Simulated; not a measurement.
# ε₂ of InP by r²SCAN, PBE and LDA

InP, cubic, space group F4̄3m (No. 216), a = 5.861 Å. The same cell was run with r²SCAN, PBE and LDA on 8 × 8 × 8 k-points, from independent transitions between the bands. The plot shows ε₂.

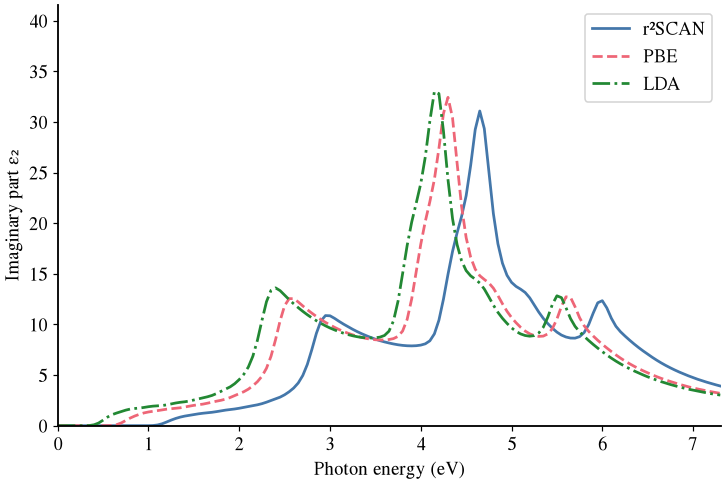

```
functional  smallest vertical gap (eV)     ε∞  one peak of ε₂ (eV)
    r²SCAN                        1.16   9.62                  4.7
       PBE                        0.71  11.39                  4.3
       LDA                        0.48  12.71                  4.2
```

r²SCAN opens the widest vertical gap, 1.16 eV, 0.68 eV more than LDA, and has the lowest ε∞. Moved up by 0.50 eV, the curve of LDA stays within 14 % of the tallest peak from that of r²SCAN. Small bumps can be left over from the k-mesh. The attraction between electron and hole is left out; it would move strength to lower energies. Local fields are left out. All of these functionals as a rule give too small a gap. Spin–orbit coupling, sizeable for In, isn't included.

Unless a measurement is named, the values are calculated.

Measured cost of the runs behind these results (SCF and optical response, InP, 2 atoms, k-mesh 7×7×7, dense mesh 8×8×8), all on 4 threads of Arm Neoverse V1, shared host:

| level | cutoff | wall time |
| --- | --- | --- |
| PBE | 420 eV | 6.1 s |
| LDA | 420 eV | 6.1 s |
| r2SCAN | 500 eV | 10 s |
